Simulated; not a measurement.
**Geometry relaxation, with input and output: C4H11Ga**

System: C4H11Ga.
Method: RKS PBE-D4/def2-SVP.

The geometry: GFN2-xTB start. Figures and captions count atoms from 1; the log counts them from 0 in places.

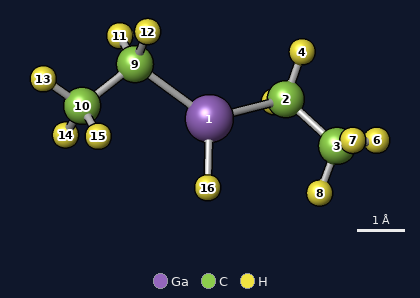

*The structure as given in the input (ball-and-stick view, seen at a tilt; atoms are numbered from 1 in the order of the input). Sticks mark near contacts.*

Bond lengths as drawn: C–C 1.53 Å, C–Ga 2.06 Å, C–H 1.09 to 1.10 Å and Ga–H 1.61 Å.

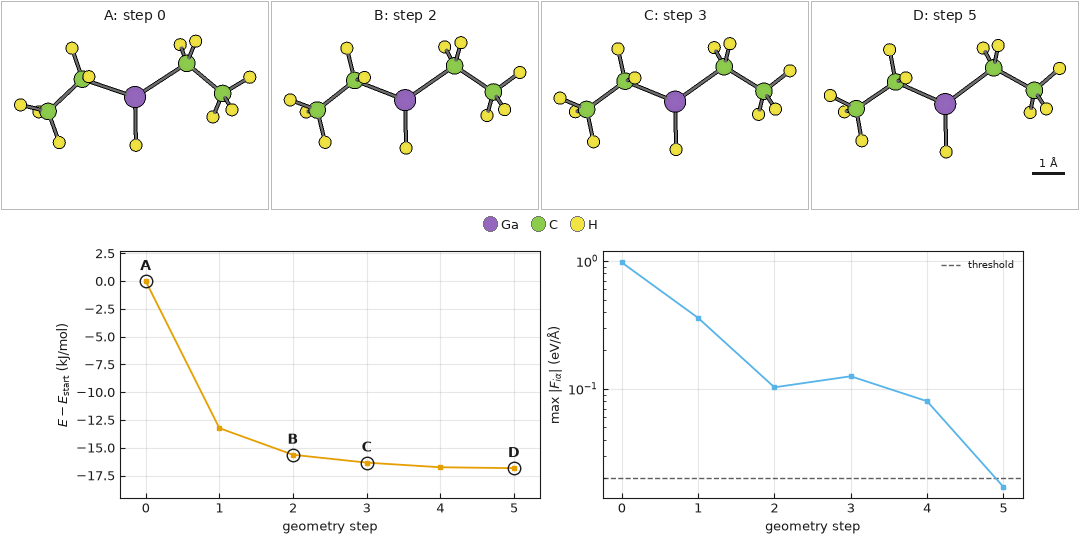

*Frames of the relaxation (ball-and-stick view, seen at a tilt) above the curves, on which the letters mark them (the first geometry is step 0 here and step 1 in the log).*

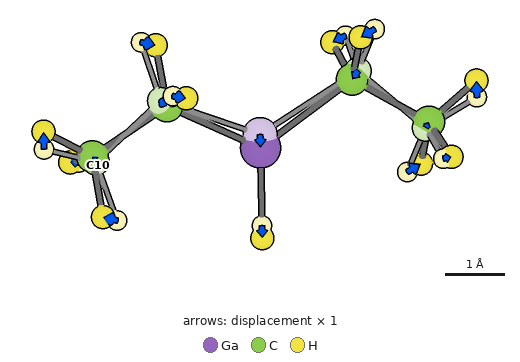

*Start (faint) and end (solid) with the displacements as blue arrows, at true length (ball-and-stick view, seen at a tilt). The two geometries are laid on each other by the best rigid fit.*

After 5 geometry steps the energy has fallen by 16.8 kJ/mol. Largest force component: 0.98 eV/Å at the start, 0.017 eV/Å at the end. The largest moves after the best rigid fit, 0.31 Å, are those of H4, H6, H11 and H13. Largest moves by element: H 0.31 Å, Ga 0.23 Å, C 0.19 Å. Distances before and after: Ga1–C2 2.062 → 1.994 Å, C10–H13 1.091 → 1.112 Å, C2–H5 1.098 → 1.116 Å, C2–H4 1.097 → 1.113 Å. Among the angles that change: C2–Ga1–C9 130.7° → 121.5°, Ga1–C9–C10 109.0° → 116.1°, Ga1–C9–H12 110.8° → 105.3°. (Atoms are counted from 1 in the order of the input.)

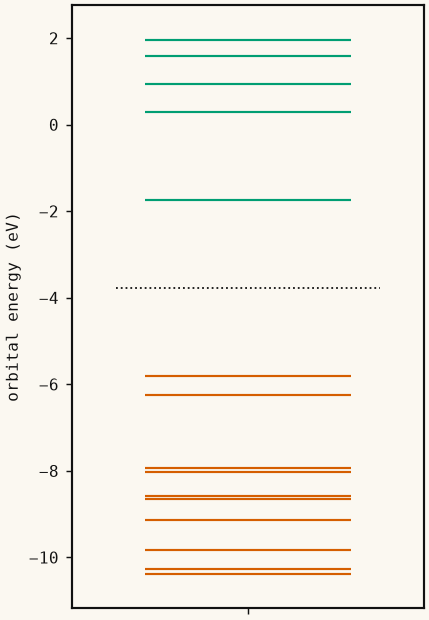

*Orbital energies near the frontier; the dotted line parts filled from empty levels, and levels within 0.02 eV of each other stand side by side.*

Highest filled −5.81 eV, lowest empty −1.75 eV, 4.06 eV apart.

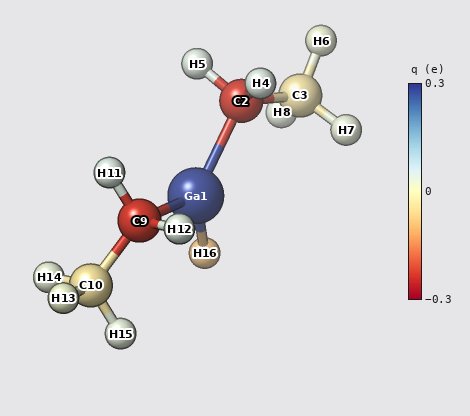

*Mulliken charges, as the colour of each atom (ball-and-stick view, seen at a tilt; atoms are numbered from 1 in the order of the input).*

By element: Ga +0.28, C −0.23 to −0.04 and H −0.09 to +0.05 e.

These pictures come from the run below.

Input
```yaml
crystal:
  periodic: [false, false, false]
  atoms:
    - {symbol: Ga, position_ang: [-0.091610, -0.164230, -0.005660]}
    - {symbol: C, position_ang: [1.931330, -0.324330, 0.358640]}
    - {symbol: C, position_ang: [2.209790, -1.652530, 1.070870]}
    - {symbol: H, position_ang: [2.287850, 0.517720, 0.965280]}
    - {symbol: H, position_ang: [2.499570, -0.285570, -0.579870]}
    - {symbol: H, position_ang: [3.279730, -1.826720, 1.192360]}
    - {symbol: H, position_ang: [1.744520, -1.662990, 2.058680]}
    - {symbol: H, position_ang: [1.789470, -2.483920, 0.498770]}
    - {symbol: C, position_ang: [-1.256960, 1.487570, -0.408520]}
    - {symbol: C, position_ang: [-2.576540, 1.025130, -1.035920]}
    - {symbol: H, position_ang: [-0.736080, 2.181310, -1.080480]}
    - {symbol: H, position_ang: [-1.464170, 2.051550, 0.510360]}
    - {symbol: H, position_ang: [-3.267140, 1.857480, -1.176970]}
    - {symbol: H, position_ang: [-2.396500, 0.558240, -2.006510]}
    - {symbol: H, position_ang: [-3.060260, 0.282100, -0.396440]}
    - {symbol: H, position_ang: [-0.893000, -1.560810, 0.035400]}
basis:
  gaussian: {orbitals: def2-SVP}
hamiltonian: {xc: pbe, dispersion: d4}
scf: {lower_state_search: "off"}
output: {orbitals: {seedname: orbitals}}
relax: {f_tol: 0.02, max_steps: 100}
```

Launch command:
```bash
dft run in.yaml --threads 2 --pin off --events-out ev --progress --plain --max-ram 32768MiB --backend cpu
```

What the program printed
```
Functional definition: PBE
  name "PBE"
  cite "Perdew, Burke & Ernzerhof, Phys. Rev. Lett. 77, 3865 (1996) doi:10.1103/PhysRevLett.77.3865"
  parent pbe
  parameter kappa = 0.804
  parameter beta = 0.06672455060314922
  exchange = pbe_x(kappa = kappa, mu = beta*pi^2/3)
  correlation = pbe_c(beta = beta)
these checks for a lower state are left out or cut short: stability, starts, cluster_reference, orbital_swaps, neighbouring_geometries, increment
1625 factors; their error is unknown
mean field evaluation 1: about -56660.5418 eV, gradient 9.1e1 eV
mean field evaluation 2: about -56592.4139 eV, gradient 1.7e2 eV
mean field evaluation 4: about -56680.7863 eV, gradient 7.6e0 eV
mean field evaluation 8: about -56680.9778 eV, gradient 1.4e-1 eV
mean field evaluation 16: about -56680.9079 eV, gradient 2.0e-3 eV
mean field -56680.90792823 eV, -2082.9849466633 hartree, gradient 5.7e-6 eV, S^2 0.000000; 0 other end points of the search recorded, 0 dependent functions left out
the calculation of the forces begins
reference -56680.90797028 eV, -2082.9849482085 hartree; 33, 33 occupied and 110, 110 virtual orbitals, 1625 factors
relax step   1: F+E_penalty+E_count = -56681.20593314 eV  Δ(F+E_penalty+E_count) = +0.000e0 eV  max|allowed force component| = 9.752e-1 eV/Å  Δτ_max = 0.0000 Å  (18 SCF iters, accepted)
these checks for a lower state are left out or cut short: stability, starts, cluster_reference, orbital_swaps, neighbouring_geometries, increment
1625 factors; their error is unknown
mean field -56681.04486334 eV, -2082.9899789358 hartree, gradient 2.0e-6 eV, S^2 0.000000; 0 other end points of the search recorded, 0 dependent functions left out
the calculation of the forces begins
reference -56681.04490550 eV, -2082.9899804849 hartree; 33, 33 occupied and 110, 110 virtual orbitals, 1625 factors
relax step   2: F+E_penalty+E_count = -56681.34309299 eV  Δ(F+E_penalty+E_count) = -1.372e-1 eV  max|allowed force component| = 3.592e-1 eV/Å  Δτ_max = 0.1276 Å  (18 SCF iters, accepted)
these checks for a lower state are left out or cut short: stability, starts, cluster_reference, orbital_swaps, neighbouring_geometries, increment
1625 factors; their error is unknown
mean field evaluation 32: about -56681.0678 eV, gradient 1.5e-4 eV
mean field -56681.06777677 eV, -2082.9908209885 hartree, gradient 1.4e-6 eV, S^2 0.000000; 0 other end points of the search recorded, 0 dependent functions left out
the calculation of the forces begins
reference -56681.06781862 eV, -2082.9908225267 hartree; 33, 33 occupied and 110, 110 virtual orbitals, 1625 factors
relax step   3: F+E_penalty+E_count = -56681.36794499 eV  Δ(F+E_penalty+E_count) = -2.485e-2 eV  max|allowed force component| = 1.028e-1 eV/Å  Δτ_max = 0.0812 Å  (19 SCF iters, accepted)
these checks for a lower state are left out or cut short: stability, starts, cluster_reference, orbital_swaps, neighbouring_geometries, increment
1625 factors; their error is unknown
mean field -56681.07553244 eV, -2082.9911060044 hartree, gradient 1.2e-6 eV, S^2 0.000000; 0 other end points of the search recorded, 0 dependent functions left out
the calculation of the forces begins
reference -56681.07557432 eV, -2082.9911075434 hartree; 33, 33 occupied and 110, 110 virtual orbitals, 1625 factors
relax step   4: F+E_penalty+E_count = -56681.37528230 eV  Δ(F+E_penalty+E_count) = -7.337e-3 eV  max|allowed force component| = 1.254e-1 eV/Å  Δτ_max = 0.0652 Å  (18 SCF iters, accepted)
these checks for a lower state are left out or cut short: stability, starts, cluster_reference, orbital_swaps, neighbouring_geometries, increment
1625 factors; their error is unknown
mean field -56681.07990862 eV, -2082.9912668258 hartree, gradient 1.1e-6 eV, S^2 0.000000; 0 other end points of the search recorded, 0 dependent functions left out
the calculation of the forces begins
reference -56681.07995055 eV, -2082.9912683669 hartree; 33, 33 occupied and 110, 110 virtual orbitals, 1625 factors
relax step   5: F+E_penalty+E_count = -56681.37959402 eV  Δ(F+E_penalty+E_count) = -4.312e-3 eV  max|allowed force component| = 7.997e-2 eV/Å  Δτ_max = 0.0591 Å  (18 SCF iters, accepted)
these checks for a lower state are left out or cut short: stability, starts, cluster_reference, orbital_swaps, neighbouring_geometries, increment
1625 factors; their error is unknown
mean field -56681.08080820 eV, -2082.9912998850 hartree, gradient 1.0e-6 eV, S^2 0.000000; 0 other end points of the search recorded, 0 dependent functions left out
the calculation of the forces begins
reference -56681.08085017 eV, -2082.9913014271 hartree; 33, 33 occupied and 110, 110 virtual orbitals, 1625 factors
relax step   6: F+E_penalty+E_count = -56681.38043580 eV  Δ(F+E_penalty+E_count) = -8.418e-4 eV  max|allowed force component| = 1.709e-2 eV/Å  Δτ_max = 0.0315 Å  (19 SCF iters, accepted)
Total energy: -56681.38047776 eV, -2083.0023125383 hartree
Atom 0 at    -0.208195    -0.367734     0.003952 Å, force    -0.000191    -0.001441     0.001672 eV/Å
Atom 1 at     1.750122    -0.356559     0.378780 Å, force     0.015364    -0.011368     0.010798 eV/Å
Atom 2 at     2.308871    -1.596318     1.088326 Å, force    -0.003880     0.008082    -0.013627 eV/Å
Atom 3 at     1.992391     0.574584     0.937700 Å, force    -0.000818    -0.003939    -0.002736 eV/Å
Atom 4 at     2.238339    -0.221509    -0.615151 Å, force    -0.002075     0.003306     0.002362 eV/Å
Atom 5 at     3.413222    -1.552762     1.211066 Å, force    -0.011373    -0.000157     0.000224 eV/Å
Atom 6 at     1.876743    -1.720747     2.103322 Å, force     0.001240    -0.001469    -0.001974 eV/Å
Atom 7 at     2.078947    -2.528702     0.531063 Å, force     0.003290     0.008512     0.005027 eV/Å
Atom 8 at    -1.196385     1.311574    -0.419083 Å, force    -0.017093     0.005688    -0.011241 eV/Å
Atom 9 at    -2.578386     1.138523    -1.061270 Å, force     0.008337     0.002387     0.012850 eV/Å
Atom 10 at    -0.536390     1.954054    -1.043571 Å, force    -0.002785    -0.002692     0.002984 eV/Å
Atom 11 at    -1.280260     1.856552     0.550604 Å, force     0.003722    -0.001007    -0.002066 eV/Å
Atom 12 at    -3.098067     2.109221    -1.216888 Å, force     0.005136    -0.009760    -0.000108 eV/Å
Atom 13 at    -2.513450     0.645104    -2.053586 Å, force    -0.001728     0.000364     0.001629 eV/Å
Atom 14 at    -3.246147     0.507141    -0.438227 Å, force     0.005437     0.006722    -0.005759 eV/Å
Atom 15 at    -1.001357    -1.752421     0.042952 Å, force    -0.002584    -0.003228    -0.000037 eV/Å
Dipole moment:     0.085661     0.149333    -0.004773 e Å
Checks for a lower state left out: stability, starts, cluster_reference, orbital_swaps, neighbouring_geometries, increment
```

Trajectory as extended XYZ (Å, eV, eV/Å), 6 frames, from step=1 to step=6
```
16
Properties=species:S:1:pos:R:3:forces:R:3 step=1 energy=-56681.20593
Ga   -0.0916   -0.1642   -0.0057    0.3258   0.5402  -0.0114
C     1.9313   -0.3243    0.3586   -0.9154  -0.3284   0.1416
C     2.2098   -1.6525    1.0709   -0.2567   0.5735  -0.3825
H     2.2879    0.5177    0.9653    0.0561   0.4448   0.1713
H     2.4996   -0.2856   -0.5799    0.0739   0.1351  -0.5059
H     3.2797   -1.8267    1.1924    0.6413  -0.1727   0.1469
H     1.7445   -1.6630    2.0587   -0.1881  -0.1440   0.5621
H     1.7895   -2.4839    0.4988   -0.1375  -0.5206  -0.1807
C    -1.2570    1.4876   -0.4085    0.1597  -0.9752  -0.0917
C    -2.5765    1.0251   -1.0359    0.6396   0.0961   0.3453
H    -0.7361    2.1813   -1.0805    0.3530   0.2589  -0.2030
H    -1.4642    2.0516    0.5104    0.1019   0.1584   0.4893
H    -3.2671    1.8575   -1.1770   -0.4824   0.4620  -0.1546
H    -2.3965    0.5582   -2.0065   -0.0565  -0.2676  -0.5429
H    -3.0603    0.2821   -0.3964   -0.3727  -0.3678   0.2208
H    -0.8930   -1.5608    0.0354    0.0581   0.1073  -0.0047
16
Properties=species:S:1:pos:R:3:forces:R:3 step=2 energy=-56681.34309
Ga   -0.1013   -0.1845   -0.0040   -0.0238  -0.0307   0.0018
C     1.8743   -0.3368    0.3691   -0.3592  -0.0700   0.0952
C     2.2490   -1.6487    1.0870   -0.1096   0.2906  -0.2376
H     2.1927    0.5558    0.9457    0.0928   0.0363   0.0232
H     2.3835   -0.2562   -0.6156    0.0529   0.0023  -0.0521
H     3.3441   -1.7582    1.2067    0.1268  -0.0249   0.0353
H     1.7988   -1.7016    2.0953   -0.0318  -0.0135   0.1309
H     1.8836   -2.5348    0.5318    0.0001  -0.0559  -0.0368
C    -1.2401    1.4275   -0.4157    0.1083  -0.3446  -0.0837
C    -2.5950    1.0607   -1.0539    0.3262   0.0598   0.2223
H    -0.6527    2.1148   -1.0590   -0.0181   0.0971  -0.0264
H    -1.3794    1.9639    0.5477   -0.0230   0.0521   0.0492
H    -3.2410    1.9484   -1.1970   -0.0833   0.0937  -0.0349
H    -2.4611    0.5855   -2.0432   -0.0016  -0.0405  -0.1275
H    -3.1556    0.3367   -0.4304   -0.0457  -0.0238   0.0404
H    -0.8998   -1.5727    0.0354   -0.0111  -0.0279   0.0007
16
Properties=species:S:1:pos:R:3:forces:R:3 step=3 energy=-56681.36794
Ga   -0.1423   -0.2541   -0.0011   -0.0277  -0.0472   0.0010
C     1.8152   -0.3281    0.3685    0.0005  -0.1028   0.0680
C     2.2515   -1.6210    1.0832    0.0640   0.0770  -0.0729
H     2.1285    0.5796    0.9324   -0.0187  -0.0534  -0.0307
H     2.3111   -0.2353   -0.6274    0.0057  -0.0196   0.0520
H     3.3577   -1.6844    1.2023   -0.0897  -0.0093   0.0038
H     1.8098   -1.6986    2.1005    0.0285   0.0146  -0.0464
H     1.9260   -2.5304    0.5302    0.0378   0.0911   0.0324
C    -1.2032    1.3825   -0.4135   -0.0952  -0.0553  -0.0626
C    -2.5714    1.0769   -1.0519    0.0417   0.0986   0.0669
H    -0.6000    2.0740   -1.0448   -0.0361  -0.0437   0.0357
H    -1.3259    1.9143    0.5603   -0.0217  -0.0089  -0.0507
H    -3.1841    1.9964   -1.1969    0.0360  -0.0826  -0.0008
H    -2.4630    0.5972   -2.0489    0.0008   0.0352   0.0447
H    -3.1712    0.3749   -0.4304    0.0580   0.0764  -0.0394
H    -0.9386   -1.6440    0.0377    0.0161   0.0295  -0.0011
16
Properties=species:S:1:pos:R:3:forces:R:3 step=4 energy=-56681.37528
Ga   -0.1673   -0.2975    0.0007   -0.0470  -0.0807   0.0024
C     1.7875   -0.3422    0.3719    0.1254  -0.0627   0.0463
C     2.2799   -1.6118    1.0877   -0.0014   0.0168  -0.0195
H     2.0801    0.5767    0.9283   -0.0222  -0.0279  -0.0199
H     2.2827   -0.2392   -0.6235   -0.0169   0.0007   0.0301
H     3.3878   -1.6345    1.2078   -0.0953   0.0178  -0.0167
H     1.8430   -1.7051    2.1059    0.0280   0.0061  -0.0484
H     1.9908   -2.5341    0.5369    0.0273   0.0706   0.0314
C    -1.2020    1.3509   -0.4149   -0.1201   0.0755  -0.0464
C    -2.5779    1.1059   -1.0580    0.0186   0.0078   0.0196
H    -0.5780    2.0304   -1.0384   -0.0125  -0.0321   0.0226
H    -1.3157    1.8866    0.5580    0.0078  -0.0160  -0.0291
H    -3.1561    2.0471   -1.2065    0.0633  -0.0721   0.0180
H    -2.4852    0.6231   -2.0553   -0.0064   0.0299   0.0465
H    -3.2073    0.4285   -0.4395    0.0453   0.0566  -0.0367
H    -0.9622   -1.6849    0.0390    0.0058   0.0098  -0.0002
16
Properties=species:S:1:pos:R:3:forces:R:3 step=5 energy=-56681.37959
Ga   -0.1968   -0.3486    0.0032   -0.0046  -0.0076  -0.0007
C     1.7610   -0.3518    0.3741    0.0703  -0.0504   0.0288
C     2.2997   -1.5998    1.0892   -0.0034   0.0185  -0.0206
H     2.0219    0.5778    0.9277   -0.0147  -0.0140  -0.0044
H     2.2521   -0.2317   -0.6207   -0.0153   0.0034   0.0060
H     3.4061   -1.5788    1.2084   -0.0422   0.0077  -0.0064
H     1.8682   -1.7107    2.1065    0.0076   0.0027  -0.0117
H     2.0483   -2.5311    0.5380    0.0106   0.0296   0.0121
C    -1.1975    1.3230   -0.4152   -0.0800   0.0352  -0.0281
C    -2.5773    1.1289   -1.0613    0.0192   0.0069   0.0204
H    -0.5479    1.9807   -1.0352   -0.0047  -0.0188   0.0058
H    -1.2950    1.8632    0.5562    0.0099  -0.0112  -0.0052
H    -3.1169    2.0905   -1.2118    0.0284  -0.0323   0.0073
H    -2.5016    0.6426   -2.0568   -0.0009   0.0081   0.0104
H    -3.2337    0.4794   -0.4435    0.0198   0.0232  -0.0145
H    -0.9905   -1.7336    0.0413   -0.0002  -0.0011   0.0007
16
Properties=species:S:1:pos:R:3:forces:R:3 step=6 energy=-56681.38044
Ga   -0.2082   -0.3677    0.0040   -0.0002  -0.0014   0.0017
C     1.7501   -0.3566    0.3788    0.0154  -0.0114   0.0108
C     2.3089   -1.5963    1.0883   -0.0039   0.0081  -0.0136
H     1.9924    0.5746    0.9377   -0.0008  -0.0039  -0.0027
H     2.2383   -0.2215   -0.6152   -0.0021   0.0033   0.0024
H     3.4132   -1.5528    1.2111   -0.0114  -0.0002   0.0002
H     1.8767   -1.7207    2.1033    0.0012  -0.0015  -0.0020
H     2.0789   -2.5287    0.5311    0.0033   0.0085   0.0050
C    -1.1964    1.3116   -0.4191   -0.0171   0.0057  -0.0112
C    -2.5784    1.1385   -1.0613    0.0083   0.0024   0.0129
H    -0.5364    1.9541   -1.0436   -0.0028  -0.0027   0.0030
H    -1.2803    1.8566    0.5506    0.0037  -0.0010  -0.0021
H    -3.0981    2.1092   -1.2169    0.0051  -0.0098  -0.0001
H    -2.5135    0.6451   -2.0536   -0.0017   0.0004   0.0016
H    -3.2461    0.5071   -0.4382    0.0054   0.0067  -0.0058
H    -1.0014   -1.7524    0.0430   -0.0026  -0.0032   0.0000
```

Summary

```tsv
quantity	value
outcome	converged
total energy	−56681.3805 eV
mean-field energy	−56681.0809 eV
dispersion energy	−0.2996 eV
HOMO	−5.81 eV
LUMO	−1.75 eV
largest force (length of the vector) at the end	0.022 eV/Å
dipole moment	0.83 D
hardware	2 CPU threads, shared host
wall time	9.5 s (CPU time 18 s)
peak memory	0.23 GiB
```

Hardware used: 2 threads of AMD EPYC 7R13. The machine was shared, and the program was a development build.
